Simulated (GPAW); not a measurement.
# MnS (Rambergite): which magnetic order is lowest, part 2 of 2

Does MnS (Rambergite) prefer parallel or opposed moments, or none?

GPAW 26.7.0; PBE with U = 4 eV on Mn d; plane waves with GPAW's PAW setups, scalar-relativistic.

So far, largest spin moment in the augmentation sphere (μB): step 2 (run 1 (ferro ++)) 4.49; step 3 (antiferromagnetic, start moments [4.5, -4.5, 0.0, 0.0] μB) 4.44.

The database entry behind the starting cell differs from later determinations by our own check (about 0.3 % short against later determinations), so it need not match the best structure at ambient conditions.

## (4) Run 3 (antiferro q=(0,1/2,0) +--+)

An opposed order shows whether the pairs that it reverses prefer unlike signs.

This order needs a doubled cell of 8 atoms. Its mesh is chosen so that both cells sample the same points.

order3.py

```python
import json
import numpy as np
from ase import Atoms
from ase.parallel import paropen, parprint
from gpaw import GPAW

atoms = Atoms(['Mn', 'Mn', 'Mn', 'Mn', 'S', 'S', 'S', 'S'],
    cell=[[3.976, 0.0, 0.0],
         [-3.976, 6.88663401, 0.0],
         [0.0, 0.0, 6.432]],
    scaled_positions=[[0.33333333, 0.33333333, 0.0],
         [0.33333333, 0.83333333, 0.0],
         [0.66666667, 0.16666667, 0.5],
         [0.66666667, 0.66666667, 0.5],
         [0.33333333, 0.33333333, 0.385],
         [0.33333333, 0.83333333, 0.385],
         [0.66666667, 0.16666667, 0.885],
         [0.66666667, 0.66666667, 0.885]],
    pbc=True,
    magmoms=[4.5, -4.5, -4.5, 4.5, 0.0, 0.0, 0.0, 0.0])
atoms.calc = GPAW(mode={'name': 'pw', 'ecut': 550},
    xc='PBE',
    kpts={'size': (8, 4, 4), 'gamma': True},
    occupations={'name': 'fermi-dirac', 'width': 0.05},
    convergence={'density': 1e-05, 'energy': 1e-05},
    maxiter=200,
    setups={'Mn': ':d,4.0'},
    symmetry={'tolerance': 1e-4},
    txt='order3.txt')
e = atoms.get_potential_energy(force_consistent=True)
res = {'free_energy': e, 'energy_sigma0': atoms.get_potential_energy(), 'fermi_energy': atoms.calc.get_fermi_level()}
res['moments'] = atoms.get_magnetic_moments().tolist()
res['total'] = atoms.get_magnetic_moment()
parprint('site moments (muB):', np.round(res['moments'], 3))
parprint(f"total moment: {res['total']:.3f} muB")
parprint(f'free energy: {e:.6f} eV')
atoms.calc.write('order3.gpw')
with paropen('results.json', 'w') as f:
    json.dump(res, f)
```

Command:

```sh
> OMP_NUM_THREADS=1 mpirun -n 4 gpaw python order3.py > order3.log
```

What it wrote:

```text
site moments (muB): [ 4.414e+00 -4.414e+00 -4.414e+00  4.414e+00  1.000e-03 -1.000e-03
 -1.000e-03  1.000e-03]
total moment: -0.000 muB
free energy: -57.345847 eV

--- order3.txt ---
Input parameters:
  mode=PW(ecut=550),
  convergence={'density': 1e-05, 'energy': 1e-05},
  kpts=MonkhorstPack(size=(8, 4, 4), gamma=True),
  maxiter=200,
  occupations=Occupations(name='fermi-dirac', width=0.05),
[...]
|         49 |         7.987 |     0.000 |         7.987 |     0.000 |
|        ... |               |           |               |           |
|         54 |         9.385 |     0.000 |         9.385 |     0.000 |

Gap: 2.837 eV
Transition (v -> c):
  (s=0, k=7, n=41, [0.00, 0.50, 0.00]) -> (s=1, k=0, n=42, [0.00, 0.00, 0.00])
Direct/indirect transitions are different
Direct gap: 2.918 eV
Transition at: (s=0->1, k=0, n=41, [0.00, 0.00, 0.00])

[key lines of the parts left out:]
Free energy:     -57.345847
Converged in 12 steps
dipole moment: (0.000012, -0.000005, -20.194447)  # |e|*Ang
Fermi level: 4.534
```

Elapsed: 3.1 min, on 4 MPI ranks of Arm Neoverse V2, shared host; peak memory 1.7 GiB; 12 min of CPU time.

Spin moment in the augmentation sphere by atom:

```csv
atom,spin moment in the augmentation sphere (μB)
Mn1,4.41
Mn2,-4.41
Mn3,-4.41
Mn4,4.41
S5,0.00
S6,0.00
S7,0.00
S8,0.00
```

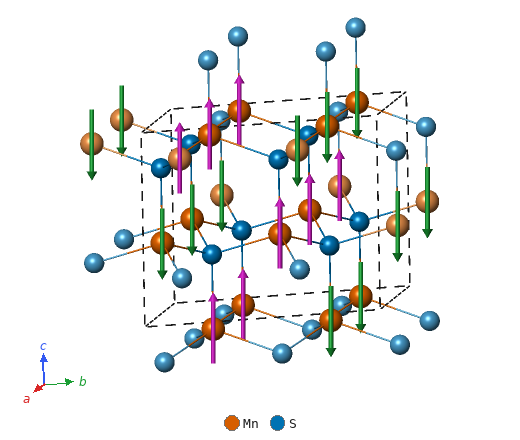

Spin moment in the augmentation sphere as arrows, the longest 4.41 μB. Up and down stand for the sign. Arrows give size and sign along the axis of quantisation, drawn up and down the page. The two directions have two colours. 2×1×1 cells are drawn. Some periodic images of atoms are drawn too.

Numbers from this step:

| Property | Result |
| --- | --- |
| magnetization | 0 μB |
| final state | antiferromagnetic |

It lies 92.5 meV a seeded atom under the first start, and its largest moment is 4.41 μB against 4.49 μB.

## (5) Order 4, typed as antiferro q=(0,1/2,0) +-+-

Reversing part of the moments tests the sign of the couplings between them.

The cell is doubled to 8 atoms to hold this order. Its mesh is chosen so that both cells sample the same points.

order4.py is the script of step 4 with these lines changed:

```diff
@@ -19,3 +19,3 @@
     pbc=True,
-    magmoms=[4.5, -4.5, -4.5, 4.5, 0.0, 0.0, 0.0, 0.0])
+    magmoms=[4.5, -4.5, 4.5, -4.5, 0.0, 0.0, 0.0, 0.0])
 atoms.calc = GPAW(mode={'name': 'pw', 'ecut': 550},
@@ -28,3 +28,3 @@
     symmetry={'tolerance': 1e-4},
-    txt='order3.txt')
+    txt='order4.txt')
 e = atoms.get_potential_energy(force_consistent=True)
@@ -36,3 +36,3 @@
 parprint(f'free energy: {e:.6f} eV')
-atoms.calc.write('order3.gpw')
+atoms.calc.write('order4.gpw')
 with paropen('results.json', 'w') as f:
```

Command:

```sh
> OMP_NUM_THREADS=1 mpirun -n 4 gpaw python order4.py > order4.log
```

What it wrote:

```text
site moments (muB): [ 4.43  -4.43   4.43  -4.43   0.014 -0.014  0.014 -0.014]
total moment: -0.000 muB
free energy: -57.270290 eV

--- order4.txt ---
Input parameters:
  mode=PW(ecut=550),
  convergence={'density': 1e-05, 'energy': 1e-05},
  kpts=MonkhorstPack(size=(8, 4, 4), gamma=True),
  maxiter=200,
  occupations=Occupations(name='fermi-dirac', width=0.05),
  setups={'Mn': ':d,4.0'},
[...]
|         48 |         8.141 |     0.000 |         8.141 |     0.000 |
|         49 |         8.419 |     0.000 |         8.419 |     0.000 |
|        ... |               |           |               |           |
|         54 |         9.371 |     0.000 |         9.371 |     0.000 |

Gap: 2.442 eV
Transition (v -> c):
  (s=0, k=0, n=41, [0.00, 0.00, 0.00]) -> (s=1, k=0, n=42, [0.00, 0.00, 0.00])
No difference between direct/indirect transitions

[key lines of the parts left out:]
Free energy:     -57.270290
Converged in 12 steps
dipole moment: (0.000007, 0.000000, -20.203324)  # |e|*Ang
Fermi level: 4.921
```

Elapsed: 3.1 min, on 4 MPI ranks; peak memory 1.7 GiB.

Numbers from this step:

```
magnetization  : 0 μB
final state    : antiferromagnetic
largest moment : 4.430 μB
```

It lies 73.6 meV a seeded atom under the first start, and its largest moment is 4.43 μB against 4.49 μB.

## (6) Order 5, typed as antiferro q=(0,0,1/2) +-+-

An opposed order shows whether the pairs that it reverses prefer unlike signs.

This order needs a doubled cell of 8 atoms. Its mesh is chosen so that both cells sample the same points.

order5.py

```python
import json
import numpy as np
from ase import Atoms
from ase.parallel import paropen, parprint
from gpaw import GPAW

atoms = Atoms(['Mn', 'Mn', 'Mn', 'Mn', 'S', 'S', 'S', 'S'],
    cell=[[3.976, 0.0, 0.0],
         [-1.988, 3.44331701, 0.0],
         [0.0, 0.0, 12.864]],
    scaled_positions=[[0.33333333, 0.66666667, 0.0],
         [0.33333333, 0.66666667, 0.5],
         [0.66666667, 0.33333333, 0.25],
         [0.66666667, 0.33333333, 0.75],
         [0.33333333, 0.66666667, 0.1925],
         [0.33333333, 0.66666667, 0.6925],
         [0.66666667, 0.33333333, 0.4425],
         [0.66666667, 0.33333333, 0.9425]],
    pbc=True,
    magmoms=[4.5, -4.5, 4.5, -4.5, 0.0, 0.0, 0.0, 0.0])
atoms.calc = GPAW(mode={'name': 'pw', 'ecut': 550},
    xc='PBE',
    kpts={'size': (8, 8, 2), 'gamma': True},
    occupations={'name': 'fermi-dirac', 'width': 0.05},
    convergence={'density': 1e-05, 'energy': 1e-05},
    maxiter=200,
    setups={'Mn': ':d,4.0'},
    symmetry={'tolerance': 1e-4},
    txt='order5.txt')
e = atoms.get_potential_energy(force_consistent=True)
res = {'free_energy': e, 'energy_sigma0': atoms.get_potential_energy(), 'fermi_energy': atoms.calc.get_fermi_level()}
res['moments'] = atoms.get_magnetic_moments().tolist()
res['total'] = atoms.get_magnetic_moment()
parprint('site moments (muB):', np.round(res['moments'], 3))
parprint(f"total moment: {res['total']:.3f} muB")
parprint(f'free energy: {e:.6f} eV')
atoms.calc.write('order5.gpw')
with paropen('results.json', 'w') as f:
    json.dump(res, f)
```

Command:

```sh
> OMP_NUM_THREADS=1 mpirun -n 4 gpaw python order5.py > order5.log
```

What it wrote:

```text
site moments (muB): [ 4.463 -4.463  4.462 -4.462  0.022 -0.022 -0.014  0.014]
total moment: -0.000 muB
free energy: -57.105598 eV

--- order5.txt ---
Input parameters:
  mode=PW(ecut=550),
  convergence={'density': 1e-05, 'energy': 1e-05},
  kpts=MonkhorstPack(size=(8, 8, 2), gamma=True),
  maxiter=200,
  occupations=Occupations(name='fermi-dirac', width=0.05),
  setups={'Mn': ':d,4.0'},
[...]
|         48 |         8.068 |     0.000 |         8.068 |     0.000 |
|         49 |         8.263 |     0.000 |         8.263 |     0.000 |
|        ... |               |           |               |           |
|         54 |         9.488 |     0.000 |         9.488 |     0.000 |

Gap: 2.051 eV
Transition (v -> c):
  (s=0, k=0, n=41, [0.00, 0.00, 0.00]) -> (s=1, k=0, n=42, [0.00, 0.00, 0.00])
No difference between direct/indirect transitions

[key lines of the parts left out:]
Free energy:     -57.105598
Converged in 12 steps
dipole moment: (-0.002111, 0.001221, -20.192534)  # |e|*Ang
Fermi level: 5.277
```

It took 60 s on 4 MPI ranks; peak memory 1.2 GiB.

Read from the output:

```
magnetization  : 0 μB
final state    : antiferromagnetic
largest moment : 4.463 μB
```

It lies 32.5 meV a seeded atom under the first start, and its largest moment is 4.46 μB against 4.49 μB.

## (7) Start 6: no spin polarisation

This run holds no moments, which gives a state to set the others against.

nospin.py

```python
import json
import numpy as np
from ase import Atoms
from ase.parallel import paropen, parprint
from gpaw import GPAW

atoms = Atoms(['Mn', 'Mn', 'S', 'S'],
    cell=[[3.976, 0.0, 0.0],
         [-1.988, 3.44331701, 0.0],
         [0.0, 0.0, 6.432]],
    scaled_positions=[[0.33333333, 0.66666667, 0.0],
         [0.66666667, 0.33333333, 0.5],
         [0.33333333, 0.66666667, 0.385],
         [0.66666667, 0.33333333, 0.885]],
    pbc=True)
atoms.calc = GPAW(mode={'name': 'pw', 'ecut': 550},
    xc='PBE',
    kpts={'size': (8, 8, 4), 'gamma': True},
    occupations={'name': 'fermi-dirac', 'width': 0.05},
    convergence={'density': 1e-05, 'energy': 1e-05},
    maxiter=200,
    setups={'Mn': ':d,4.0'},
    symmetry={'tolerance': 1e-4},
    txt='nospin.txt')
e = atoms.get_potential_energy(force_consistent=True)
res = {'free_energy': e, 'energy_sigma0': atoms.get_potential_energy(), 'fermi_energy': atoms.calc.get_fermi_level()}
parprint(f'free energy: {e:.6f} eV')
atoms.calc.write('nospin.gpw')
with paropen('results.json', 'w') as f:
    json.dump(res, f)
```

Command:

```sh
> OMP_NUM_THREADS=1 mpirun -n 4 gpaw python nospin.py > nospin.log
```

What it wrote:

```text
free energy: -19.607168 eV

--- nospin.txt ---
Input parameters:
  mode=PW(ecut=550),
  convergence={'density': 1e-05, 'energy': 1e-05},
  kpts=MonkhorstPack(size=(8, 8, 4), gamma=True),
  maxiter=200,
  occupations=Occupations(name='fermi-dirac', width=0.05),
  setups={'Mn': ':d,4.0'},
  symmetry=Symmetry(tolerance=0.0001),
  xc=XC(name='PBE')

Diagonalizing LCAO Hamiltonian
Converting LCAO to pw mode

            S

[...]
|        ... |               |           |
|         12 |         0.821 |     2.000 |
|         13 |         0.944 |     2.000 |
|         14 |         0.945 |     2.000 |
|         15 |         1.383 |     2.000 |
[...]
|         25 |         6.862 |     0.000 |
|         26 |         7.132 |     0.000 |
|         27 |         8.142 |     0.000 |
|        ... |               |           |
|         29 |        10.968 |     0.000 |

No gap
No difference between direct/indirect transitions

[key lines of the parts left out:]
Free energy:     -19.607168
Converged in 17 steps
dipole moment: (-0.000013, 0.000008, -10.137356)  # |e|*Ang
Fermi level: 4.578
```

The job ended after 20 s (4 MPI ranks; peak memory 0.81 GiB).

Read from the output:

* final state: non-magnetic (no spin polarisation)

It lies 4440 meV a seeded atom over the first start.

## (8) Ranking

These are free energies at a smearing of 0.05 eV, so its entropy term is in the differences. They are divided by the number of seeded atoms, so that cells of unlike size compare. Wavevectors q in the names are fractions of the reciprocal vectors of the first run's cell.

Orders:

```csv
start,final state,typed order kept,energy over the lowest (meV a seeded atom),largest site moment (μB),net moment (μB a primitive cell),mesh matched,CPU time (s)
ferro ++,ferromagnetic,yes,92.52,4.491,10,yes,116
antiferro +-,antiferromagnetic,yes,35,4.441,0,yes,100.8
"antiferro q=(0,1/2,0) +--+",antiferromagnetic,yes,0,4.414,0,yes,740.7
"antiferro q=(0,1/2,0) +-+-",antiferromagnetic,yes,18.89,4.43,0,yes,745.1
"antiferro q=(0,0,1/2) +-+-",antiferromagnetic,yes,60.06,4.463,0,yes,238.8
no spin polarisation,non-magnetic,-,4533,0,0,yes,80.72
```

## (9) Outcome

```json
{
 "lowest state found": "antiferromagnetic (typed antiferro q=(0,1/2,0) +--+)",
 "largest site moment": "4.41 μB",
 "next state": "antiferromagnetic, 18.9 meV a seeded atom higher",
 "run without spin seeds, over the lowest": "4533 meV a seeded atom"
}
```

**Reading.** The lowest state found is antiferromagnetic, reached from the start antiferro q=(0,1/2,0) +--+, with moments up to 4.41 μB. The next state costs 19 meV a seeded atom. Under a U a spinless open shell is left with part-filled orbitals, which the U penalises, so its energy is no clean measure of what the moments gain. Only 6 starts are shown; other collinear patterns, canted and longer-period orders are not.

[Logs and program files are shortened in this print: banners, set-up blocks, solver, clock and traceback lines can be left out without a mark of their own.]

[Logs are printed without paths, hosts, clocks, repeated set-up lines and the standing remarks that a program may print on its own settings, such as how far it seeks lower states.]

[Hosts, paths, dates, database ids (printed as entryN), source tags and the programs' standing remarks are cut or masked in the printed files.]

[Where a cell is said to come from a database of computed structures, the database is the Materials Project.]
